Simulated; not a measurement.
Geometry relaxation, with input and output: Ti$_{2}$C

Ti$_{2}$C (R-3m, 3 atoms in the cell), computed with DFT r2SCAN, scalar-relativistic, plane waves, PAW, no spin polarisation.

The structure derives from a Materials Project entry. It belongs to a series of runs on one base structure; here: dispersion relaxed: none.

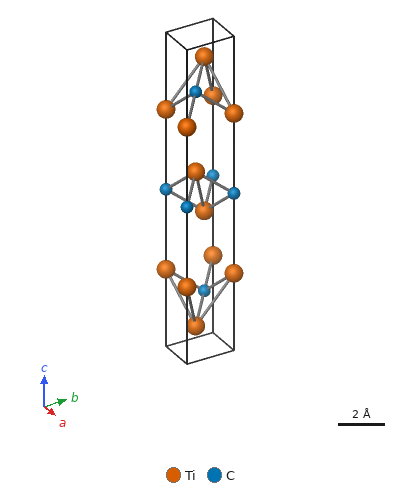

The starting structure (ball-and-stick view of the cell 3 times as large as that of the calculation, set on its symmetry axes, seen slightly off an axis). An atom can appear more than once, as a periodic image.

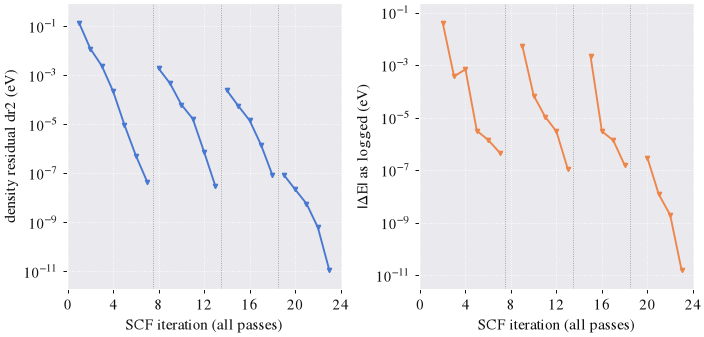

Convergence of the self-consistent field: density residual dr2 and size of the energy change against the SCF iteration. The dotted lines part the SCF passes of the relaxation: geometry steps, rejected trials and re-solves on a re-selected basis. The passes take 7, 6, 5 and 5 iterations.

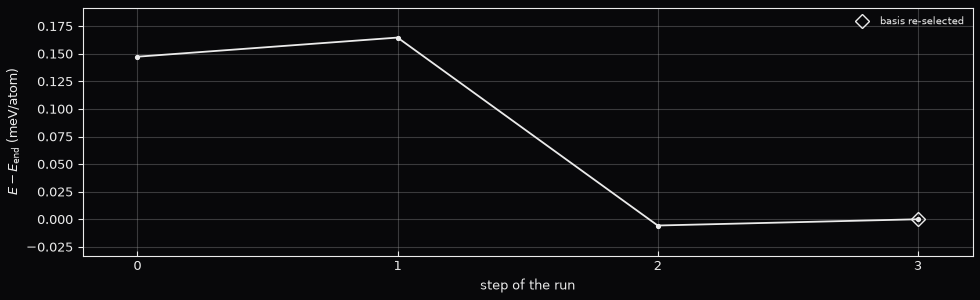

Progress of the relaxation, step by step (the first geometry is step 0 here and step 1 in the log). The largest moves relative to the cell, 0.004 Å, are those of Ti1 and Ti2. C stays in place. The volume changes by −0.1 %, with a = b 3.081 → 3.078 Å (−0.1 %), c 14.441 → 14.463 Å (+0.1 %). Among the contacts that change: Ti1–Ti2 2.889 → 2.884 Å. The space group stays R-3m (No. 166). After 2 geometry steps the energy has fallen by 0.2 meV per atom. Largest force component: 0.084 eV/Å at the start, 0.0017 eV/Å at the end. Pressure: −0.50 GPa at the start and 0.02 GPa at the end. A last SCF at the same geometry on a re-selected plane-wave basis shifts the energy by +0.0 meV per atom. (Atoms are counted from 1 in the order of the input.)

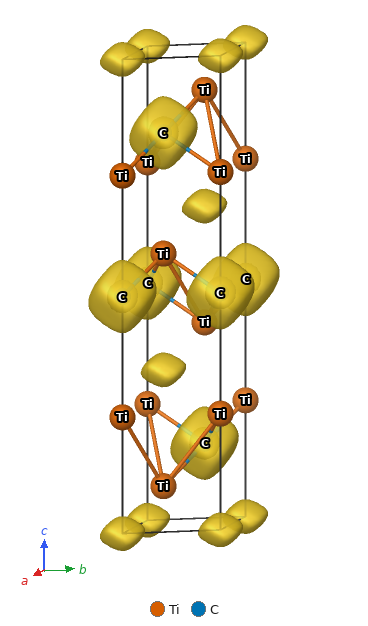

Isosurface of the ELF at 0.65 (yellow), seen slightly off an axis. Only the valence region is drawn (cores and ρ < 0.01 e/Å³ removed). Sticks mark near contacts. The outline is the cell set on symmetry axes. Values along the shortest contacts: Ti–C (2.11 Å): the ELF is about 0.25 at the midpoint; no shared pair; the contact is polar. Ti–Ti (2.88 Å): the ELF is about 0.20 at the midpoint (no shared electron pair). The fields are those of the smooth PAW valence density.

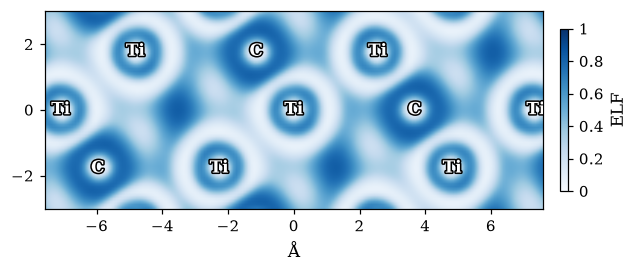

ELF on the (110) plane of the conventional cell. Atoms in the plane: Ti and C. Ti–C (2.11 Å): the ELF is about 0.25 at the midpoint; a polar contact without a shared pair, in a metal. Ti–Ti (2.88 Å): the ELF is about 0.20 at the midpoint; no localised pair between them.  The strong features right at Ti lie inside the PAW spheres (semicore, d or f shells) and say nothing about bonding.

These pictures come from the run below.

Input file
```yaml
crystal:
  lattice:
    - [1.540698181, 0.8895225095, 4.8137698526]
    - [-1.540698181, 0.8895225095, 4.8137698526]
    - [0.0, -1.779045019, 4.8137698526]
  atoms:
    - { symbol: Ti, position: [0.24549783, 0.24549783, 0.24549783] }
    - { symbol: Ti, position: [0.75450217, 0.75450217, 0.75450217] }
    - { symbol: C, position: [0.5, 0.5, 0.5] }
basis:
  ecutwfc: 500
kpoints:
  mp_grid: { grid: [18, 18, 18] }
hamiltonian:
  xc: r2scan
scf:
  occupations: { method: gaussian, width: 0.1 }
output:
  forces: true
  stress: true
  eigenvalues: true
  write_density: true
  write_potential: true
  elf: true
  volumetric_format: npy
relax:
  adjacent_minimum: "off"
  f_tol: 0.01
  max_steps: 60
  cell: { stress_tol: 0.05 }
```

Launch command:
```bash
dft run input.yaml --threads 1 --pin off --max-ram 2560MiB --backend cpu --events-out ev --progress --plain --runs-dir out
```

The program's output
```
basis.fft_grid_basis auto: the FFT boxes are laid along the combinations [[1, -1, 0], [0, 1, 0], [0, -1, 1]] of the cell's own vectors, 3.081, 5.132 and 3.081 Å long. The dense box has 24×40×24 points. Along the cell's own vectors, as sized, it would have 40×40×40, 2.78 times as many. Of the 12 symmetry operations that the crystal satisfies within crystal.symmetry.tolerance (time reversal apart; of a slab, those that keep its plane) the dense box along the cell's own vectors carries 12, and the one as laid loses 8 of those. basis.fft_grid_basis: typed keeps the cell's own vectors: state it where this run's energies or levels are differenced outside the engine with another run's, or held beside a run that keeps those vectors. Those combinations have planes normal to reciprocal vector 3, as the cell's own vectors have. Each planar average written beside output.write_density, output.write_potential has a row for each plane of the box: 24. The volumetric files lie along those combinations, not along the cell's own vectors: a cube or XSF file states them, and fields.json those of NumPy files.
Engine: dft, aarch64-unknown-linux-gnu
Pseudopotentials: kind: paw
Pseudopotential: Ti, paw, valence charge 12, recommended cutoff 500 eV (meta_gga), Ti.paw
Pseudopotential: C, paw, valence charge 4, recommended cutoff 500 eV (meta_gga), C.paw
Functional definition: r2SCAN
  parameter k0 = 0.174
  parameter k1 = 0.065
  parameter a1 = 4.9479
  exchange = r2scan_x(k0 = k0, k1 = k1, a1 = a1)
  correlation = r2scan_c
Crystal: 3 atoms, lattice volume = 39.583 Å³
Basis set: ecut = 500 eV, 1013 PW (Γ), FFT grids on a1−a2, a2, −a2+a3, exchange–correlation on 96×160×96 points (64 copies of the dense FFT grid, shifted against one another)
Bands: 18, of which v1, the nominal top of the filled ones, is band 14 counted from 1 (13 counted from 0)
Symmetry: 12 space group operations
Space group: R-3m (ITA 166), of the structure as read, at distance tolerance 3.4e-5 Å
k-points: 580 of 5832
Non-local potential: Ti, projectors of the file, l = 0: 3, l = 1: 2, l = 2: 3, l = 3: 1
Non-local potential: C, projectors of the file, l = 0: 2, l = 1: 2, l = 2: 1
PAW form: soft (Blöchl's): semilocal exchange-correlation on the pseudo side does not see the compensation charge
PAW frozen core: Ti, regenerated for the run's functional (the file was generated under x = pbe(κ = 0.804, μ = 0.2195149727645171), c = pbe(β = 0.06672455060314922))
PAW frozen core: C, regenerated for the run's functional (the file was generated under x = pbe(κ = 0.804, μ = 0.2195149727645171), c = pbe(β = 0.06672455060314922))
PAW one-centre angular grid: Ti, 590 points (default); XC on 160 Gauss nodes
PAW one-centre angular grid: C, 302 points (default); XC on 239 of its mesh's 2573 points in the sphere
Initial density: superposition of atomic densities (neutral atoms: chi_scale 0, normalization atom), corrected by the library's trained network
Initial wavefunctions: pseudopotential atomic-orbital guess
Functional: x = r2scan, c = r2scan; τ floored in thin density (d = 2e-4 eV/Å³)
SCF iter   1: F=—  HF=-5262.600504 eV  |F-HF|=—  |Δ(HF+E_count)|=         —  Δρ=1.73e-2  dr2=1.39e-1  dr2_τ=1.71e-1  ethr=1.77e-3  ⟨swp⟩=4.2  Hψ=41396  notcnv=0
preconditioner: auto → Kerker (q_TF=auto, 2.575 Å⁻¹)  [metal: Δε(μ)=0.004 eV  Ē_g=5.952 eV  σ=0.100 eV  W_gap=0.02  n_scr=14 (ndim 8)  ℏωp=20.4 eV  f_vac=0.000  D(μ)=1.88/eV (n_scr^D=22)]
SCF iter   2: F=—  HF=-5262.641508 eV  |F-HF|=—  |Δ(HF+E_count)|=   4.10e-2  Δρ=5.49e-3  dr2=1.20e-2  dr2_τ=2.05e-3  ethr=4.98e-4  ⟨swp⟩=2.1  Hψ=21133  notcnv=0  defer=17
SCF iter   3: F=—  HF=-5262.641880 eV  |F-HF|=—  |Δ(HF+E_count)|=   3.72e-4  Δρ=2.77e-3  dr2=2.44e-3  dr2_τ=1.56e-4  ethr=4.30e-5  ⟨swp⟩=2.1  Hψ=13071  notcnv=0  defer=17
SCF iter   4: F=—  HF=-5262.642576 eV  |F-HF|=—  |Δ(HF+E_count)|=   6.96e-4  Δρ=5.30e-4  dr2=2.21e-4  dr2_τ=1.56e-5  ethr=8.70e-6  ⟨swp⟩=2.1  Hψ=13983  notcnv=0  defer=17
SCF iter   5: F=—  HF=-5262.642580 eV  |F-HF|=—  |Δ(HF+E_count)|=   3.19e-6  Δρ=1.49e-4  dr2=9.30e-6  dr2_τ=5.86e-7  ethr=7.88e-7  ⟨swp⟩=2.0  Hψ=13856  notcnv=0  defer=17
SCF iter   6: F=—  HF=-5262.642581 eV  |F-HF|=—  |Δ(HF+E_count)|=   1.42e-6  Δρ=4.41e-5  dr2=5.31e-7  dr2_τ=2.51e-8  ethr=3.32e-8  ⟨swp⟩=2.0  Hψ=13911  notcnv=0  defer=17
SCF iter   7: F=-5262.642582 eV  HF=-5262.642582 eV  |F-HF|=1.65e-9  |Δ(HF+E_count)|=   4.73e-7  Δρ=1.06e-5  dr2=4.46e-8  dr2_τ=1.93e-9  ethr=3.57e-10  ⟨swp⟩=9.0  Hψ=68177  notcnv=0
SCF 1 converged in 7 iterations: F = -5262.642582 eV  dr2 = 4.46e-8
  greatest PAW one-centre occupation: 1.001 electrons in one spin orbital (limit 2), on the Ti atom at site 1 (counted from 0), in its partial waves of l = 1
relax step   1: F+E_penalty+E_count = -5262.64258156 eV  Δ(F+E_penalty+E_count) = +0.000e0 eV  max|allowed force component| = 8.365e-2 eV/Å  Δτ_max = 0.0000 Å  P = -0.500 GPa  Ω = 39.583 Å³  (7 SCF iters, dr2 threshold 1.00e-7 eV, accepted)
Crystal: 3 atoms, lattice volume = 39.726 Å³
Initial density: handed on by an earlier stage of this run
Initial wavefunctions: those handed on with the density
iter 1 solved again at ethr=6.96e-6 eV; its pass at ethr=3.10e-3 eV (dr2=1.95e-3 eV) is discarded
SCF iter   1: F=—  HF=-5262.637162 eV  |F-HF|=—  |Δ(HF+E_count)|=         —  Δρ=1.61e-3  dr2=1.89e-3  dr2_τ=9.66e-3  ethr=6.96e-6  ⟨swp⟩=2.4  Hψ=68308  notcnv=0
preconditioner: auto → Kerker (q_TF=auto, 2.574 Å⁻¹)  [metal: Δε(μ)=0.003 eV  Ē_g=5.778 eV  σ=0.100 eV  W_gap=0.02  n_scr=14 (ndim 8)  ℏωp=20.4 eV  f_vac=0.000  D(μ)=1.94/eV (n_scr^D=22)]
SCF iter   2: F=—  HF=-5262.642613 eV  |F-HF|=—  |Δ(HF+E_count)|=   5.45e-3  Δρ=7.05e-4  dr2=4.69e-4  dr2_τ=8.95e-6  ethr=6.74e-6  ⟨swp⟩=2.0  Hψ=17208  notcnv=0
SCF iter   3: F=—  HF=-5262.642543 eV  |F-HF|=—  |Δ(HF+E_count)|=   6.95e-5  Δρ=2.85e-4  dr2=6.33e-5  dr2_τ=1.34e-6  ethr=1.68e-6  ⟨swp⟩=2.0  Hψ=13432  notcnv=0
SCF iter   4: F=—  HF=-5262.642532 eV  |F-HF|=—  |Δ(HF+E_count)|=   1.10e-5  Δρ=1.15e-4  dr2=1.69e-5  dr2_τ=8.15e-7  ethr=2.26e-7  ⟨swp⟩=2.6  Hψ=13379  notcnv=0
SCF iter   5: F=—  HF=-5262.642529 eV  |F-HF|=—  |Δ(HF+E_count)|=   2.99e-6  Δρ=4.14e-5  dr2=7.46e-7  dr2_τ=7.54e-8  ethr=6.02e-8  ⟨swp⟩=2.0  Hψ=13443  notcnv=0
SCF iter   6: F=-5262.642530 eV  HF=-5262.642530 eV  |F-HF|=2.10e-8  |Δ(HF+E_count)|=   1.11e-7  Δρ=1.13e-5  dr2=2.92e-8  dr2_τ=2.54e-9  ethr=1.07e-9  ⟨swp⟩=8.8  Hψ=69680  notcnv=0
SCF 2 converged in 6 iterations: F = -5262.642530 eV  dr2 = 2.92e-8
relax step   2: F+E_penalty+E_count = -5262.64252955 eV  Δ(F+E_penalty+E_count) = +5.201e-5 eV  max|allowed force component| = 3.095e-2 eV/Å  Δτ_max = 0.0085 Å  P = -0.397 GPa  Ω = 39.726 Å³  energy of the carried Pulay correction = -7.932e-5 eV  (6 SCF iters, dr2 threshold 3.00e-7 eV, accepted)
Crystal: 3 atoms, lattice volume = 39.553 Å³
iter 1 solved again at ethr=8.26e-7 eV; its pass at ethr=3.10e-3 eV (dr2=2.31e-4 eV) is discarded
SCF iter   1: F=—  HF=-5262.640886 eV  |F-HF|=—  |Δ(HF+E_count)|=         —  Δρ=7.31e-4  dr2=2.42e-4  dr2_τ=2.79e-3  ethr=8.26e-7  ⟨swp⟩=2.0  Hψ=68298  notcnv=0
preconditioner: auto → Kerker (q_TF=auto, 2.576 Å⁻¹)  [metal: Δε(μ)=0.001 eV  Ē_g=5.776 eV  σ=0.100 eV  W_gap=0.00  n_scr=14 (ndim 8)  ℏωp=20.5 eV  f_vac=0.000  D(μ)=1.99/eV (n_scr^D=22)]
SCF iter   2: F=—  HF=-5262.643046 eV  |F-HF|=—  |Δ(HF+E_count)|=   2.16e-3  Δρ=2.98e-4  dr2=5.67e-5  dr2_τ=1.50e-6  ethr=8.26e-7  ⟨swp⟩=2.0  Hψ=18594  notcnv=0
SCF iter   3: F=—  HF=-5262.643043 eV  |F-HF|=—  |Δ(HF+E_count)|=   3.04e-6  Δρ=1.34e-4  dr2=1.44e-5  dr2_τ=4.47e-7  ethr=2.02e-7  ⟨swp⟩=2.1  Hψ=11935  notcnv=0
SCF iter   4: F=—  HF=-5262.643041 eV  |F-HF|=—  |Δ(HF+E_count)|=   1.37e-6  Δρ=4.03e-5  dr2=1.47e-6  dr2_τ=5.00e-8  ethr=5.13e-8  ⟨swp⟩=2.1  Hψ=12176  notcnv=0
SCF iter   5: F=-5262.643041 eV  HF=-5262.643041 eV  |F-HF|=2.55e-9  |Δ(HF+E_count)|=   1.56e-7  Δρ=1.70e-5  dr2=8.64e-8  dr2_τ=1.23e-8  ethr=1.07e-9  ⟨swp⟩=9.1  Hψ=69710  notcnv=0
SCF 3 converged in 5 iterations: F = -5262.643041 eV  dr2 = 8.64e-8
relax step   3: F+E_penalty+E_count = -5262.64304101 eV  Δ(F+E_penalty+E_count) = -5.115e-4 eV  max|allowed force component| = 1.739e-3 eV/Å  Δτ_max = 0.0044 Å  P = +0.023 GPa  Ω = 39.553 Å³  energy of the carried Pulay correction = +1.677e-5 eV  (5 SCF iters, dr2 threshold 3.00e-7 eV, accepted)
Initial wavefunctions: pseudopotential atomic-orbital guess (no wavefunctions were taken with the density)
iter 1 solved again at ethr=1.68e-8 eV; its pass at ethr=3.10e-3 eV (dr2=4.71e-6 eV) is discarded
SCF iter   1: F=—  HF=-5262.643025 eV  |F-HF|=—  |Δ(HF+E_count)|=         —  Δρ=1.76e-5  dr2=8.77e-8  dr2_τ=2.68e-8  ethr=1.68e-8  ⟨swp⟩=2.7  Hψ=70008  notcnv=0
preconditioner: auto → Kerker (q_TF=auto, 2.576 Å⁻¹)  [metal: Δε(μ)=0.004 eV  Ē_g=5.777 eV  σ=0.100 eV  W_gap=0.02  n_scr=14 (ndim 8)  ℏωp=20.5 eV  f_vac=0.000  D(μ)=1.97/eV (n_scr^D=22)]
SCF iter   2: F=—  HF=-5262.643024 eV  |F-HF|=—  |Δ(HF+E_count)|=   2.95e-7  Δρ=9.01e-6  dr2=2.22e-8  dr2_τ=3.02e-9  ethr=3.13e-10  ⟨swp⟩=2.0  Hψ=13110  notcnv=0
SCF iter   3: F=—  HF=-5262.643024 eV  |F-HF|=—  |Δ(HF+E_count)|=   1.21e-8  Δρ=3.49e-6  dr2=5.82e-9  dr2_τ=3.57e-10  ethr=7.93e-11  ⟨swp⟩=2.7  Hψ=15513  notcnv=0
SCF iter   4: F=—  HF=-5262.643024 eV  |F-HF|=—  |Δ(HF+E_count)|=   2.00e-9  Δρ=8.17e-7  dr2=6.28e-10  dr2_τ=1.97e-11  ethr=2.08e-11  ⟨swp⟩=2.0  Hψ=13918  notcnv=0
SCF iter   5: F=-5262.643024 eV  HF=-5262.643024 eV  |F-HF|=1.82e-12  |Δ(HF+E_count)|=  1.64e-11  Δρ=1.97e-7  dr2=1.17e-11  dr2_τ=1.45e-12  ethr=1.00e-12  ⟨swp⟩=4.3  Hψ=49617  notcnv=0
SCF 4 converged in 5 iterations: F = -5262.643024 eV  dr2 = 1.17e-11
relax step   4: F+E_penalty+E_count = -5262.64302422 eV  Δ(F+E_penalty+E_count) = +1.679e-5 eV  max|allowed force component| = 1.736e-3 eV/Å  Δτ_max = 0.0000 Å  P = +0.024 GPa  Ω = 39.553 Å³  stress off target by 4.46e-2 GPa  SCF on the basis re-selected at this cell (its energy is not comparable with the rows above)  (5 SCF iters)
basis re-selected at this cell: Δ(F+E_penalty+E_count) = +1.679e-5 eV, ΔP = +0.001 GPa vs the last step (what re-selecting the basis moved, of the pressure what is left beyond the Pulay correction that the steps carried, after the strain that the cell walked since its last selection, with what the two solves' SCF thresholds leave and, on support functions, any second-order correction that the steps lacked; it is no measure of the basis error at this ecutwfc). This SCF's stress stands 4.46e-2 GPa from its target on what of the cell is left free (relax.cell.stress_tol is 5.00e-2 GPa) and its largest allowed force component is 1.74e-3 eV/Å (relax.f_tol is 1.00e-2 eV/Å): within both
SCF converged after 5 iterations
Free energy (F): -5262.643024 eV
Harris-Foulkes:  -5262.643024 eV  (|F-HF|=1.82e-12)
Internal energy: -5262.633161 eV  (E = F + TS)
E sigma→0 (E₀):  -5262.638093 eV
Entropy (-TS):   -0.009863 eV (-3.288 meV/atom)
Fermi energy:    13.411777 eV
--- Per-component energies (eV) ---
  E_band       = -322.484076
  E_kinetic    = 635.664560
  E_local      = -1766.616010  (includes V_loc(G=0)·N_el)
  E_nonlocal   = 38.285599
  E_hartree    = 723.326911
  E_xc         = -235.096835
  E_vxc        = -333.538327  (∫ρ·V_xc dr)
  E_paw        = -2212.886276  (= ΣΔE_a)
  E_vpaw       = -364.649975  (= ΣTr[D̂ρ^β])
  E_aug_tail   = 0.000174  (compensation charges beyond the density's cutoff)
  E_vtau       = 21.716081  (kinetic-family band-sum trace: ∫τ·v_τ [+ j·A + Jᵃ·Aᵃ] dr)
  E_ewald      = -2444.779596
  E_core_change = -0.531688  (= ΣΔE_core)
  E_smearing   = -0.009863  (= −TS)
  E_closure    = 0.000000  (closes the sum)
  Σ components = -5262.643024   (vs F -5262.643024, Δ=0.00e0)
--- Forces (eV/Å), atoms counted from 1 ---
  atom   1  Ti    -0.00000000    -0.00000000    -0.00173644
  atom   2  Ti     0.00000000     0.00000000     0.00173644
  atom   3  C      0.00000000    -0.00000000     0.00000000
  max |Σ_I F_I| component: 1.85e-17 eV/Å
--- Stress (GPa, compression-positive) ---
        0.044620       0.000000      -0.000000
        0.000000       0.044620      -0.000000
       -0.000000      -0.000000      -0.016855
  P = ⅓ Tr σ = 0.0241 GPa (0.241 kbar)
--- Band table (eV; the first three rows and the last of 580) ---
  k-point 0: bands = ["-45.8024", "-45.6980", "-21.3292", "-20.7986", "-20.7986", "-20.7456", "-20.7227", "-20.7227", "1.1057", "8.2291", "10.6079", "10.6079", "10.9721", "13.9642", "13.9642", "14.5199", "15.4025", "15.4025"]
  k-point 1: bands = ["-45.8002", "-45.6974", "-21.3237", "-20.8101", "-20.8013", "-20.7472", "-20.7335", "-20.7249", "1.1504", "8.2872", "10.3291", "10.6187", "11.2114", "13.9070", "13.9980", "14.5400", "15.2747", "15.4101"]
  k-point 2: bands = ["-45.7940", "-45.6957", "-21.3075", "-20.8418", "-20.8087", "-20.7647", "-20.7531", "-20.7315", "1.2789", "8.4559", "9.9324", "10.6469", "11.4809", "13.7415", "14.0967", "14.6025", "14.9688", "15.4447"]
  k-point 579: bands = ["-45.7745", "-45.7262", "-21.1526", "-20.9323", "-20.7756", "-20.7756", "-20.7461", "-20.7461", "1.3654", "7.3144", "10.7571", "10.7571", "12.3332", "13.6065", "14.3363", "14.3363", "15.2222", "15.2222"]
--- Relaxed structure (3 steps of the walk, 3 accepted, 1 SCFs on fresh bases) ---
  F+E_penalty+E_count = -5262.64302422 eV   max|allowed force component| = 1.736e-3 eV/Å   (the final SCF, on the basis selected at the relaxed cell)
  cell:  # Å, volume = 39.5531 Å³
    - [1.5389798855677805, 0.8885304512099779, 4.8208564626418635]
    - [-1.5389798855677805, 0.8885304512099779, 4.8208564626418635]
    - [-8.132040125348379e-35, -1.7770609024199557, 4.8208564626418635]
  atoms:
    - { symbol: Ti, position: [0.24521352400689522, 0.24521352400689522, 0.24521352400689522] }
    - { symbol: Ti, position: [0.7547864759931047, 0.7547864759931047, 0.7547864759931047] }
    - { symbol: C, position: [0.49999999999999994, 0.49999999999999994, 0.49999999999999994] }
```

Trajectory as extended XYZ (Å, eV, eV/Å), 4 frames, from step=1 to step=4
```
3
Lattice="1.5407 0.8895 4.8138 -1.5407 0.8895 4.8138 0.0000 -1.7790 4.8138" Properties=species:S:1:pos:R:3:forces:R:3 step=1 energy=-5262.64258 pressure_GPa=-0.50
Ti    0.0000    0.0000    3.5453    0.0000   0.0000  -0.0837
Ti    0.0000    0.0000   10.8960    0.0000   0.0000   0.0837
C     0.0000    0.0000    7.2207    0.0000   0.0000   0.0000
3
Lattice="1.5399 0.8891 4.8361 -1.5399 0.8891 4.8361 0.0000 -1.7781 4.8361" Properties=species:S:1:pos:R:3:forces:R:3 step=2 energy=-5262.64253 pressure_GPa=-0.40
Ti    0.0000    0.0000    3.5531    0.0000   0.0000   0.0309
Ti    0.0000    0.0000   10.9550    0.0000   0.0000  -0.0309
C     0.0000    0.0000    7.2541    0.0000   0.0000   0.0000
3
Lattice="1.5390 0.8885 4.8209 -1.5390 0.8885 4.8209 0.0000 -1.7771 4.8209" Properties=species:S:1:pos:R:3:forces:R:3 step=3 energy=-5262.64304 pressure_GPa=0.02
Ti    0.0000    0.0000    3.5464    0.0000   0.0000  -0.0017
Ti    0.0000    0.0000   10.9162    0.0000   0.0000   0.0017
C     0.0000    0.0000    7.2313    0.0000   0.0000   0.0000
3
Lattice="1.5390 0.8885 4.8209 -1.5390 0.8885 4.8209 0.0000 -1.7771 4.8209" Properties=species:S:1:pos:R:3:forces:R:3 step=4 energy=-5262.64302 pressure_GPa=0.02
Ti    0.0000    0.0000    3.5464    0.0000   0.0000  -0.0017
Ti    0.0000    0.0000   10.9162    0.0000   0.0000   0.0017
C     0.0000    0.0000    7.2313    0.0000   0.0000   0.0000
```

Results in brief

| quantity | value |
| --- | --- |
| outcome | converged |
| space group (tolerance 0.01 Å) | R-3m (166) |
| electrons treated | 28 |
| free energy | −5262.6430 eV |
| Fermi energy | 13.412 eV |
| gap on the k-point mesh | none (metallic) |
| pressure | 0.02 GPa |
| final volume | 39.55 Å³ |
| largest force (length of the vector) at the end | 0.002 eV/Å |
| final cell | a = 5.138 Å, b = 5.138 Å, c = 5.138 Å, α = 34.86°, β = 34.86°, γ = 34.86° |
| hardware | 1 thread of Arm Neoverse V2, 24 GiB of memory available, shared host |
| wall time | 3.5 min |
| peak memory | 0.81 GiB |
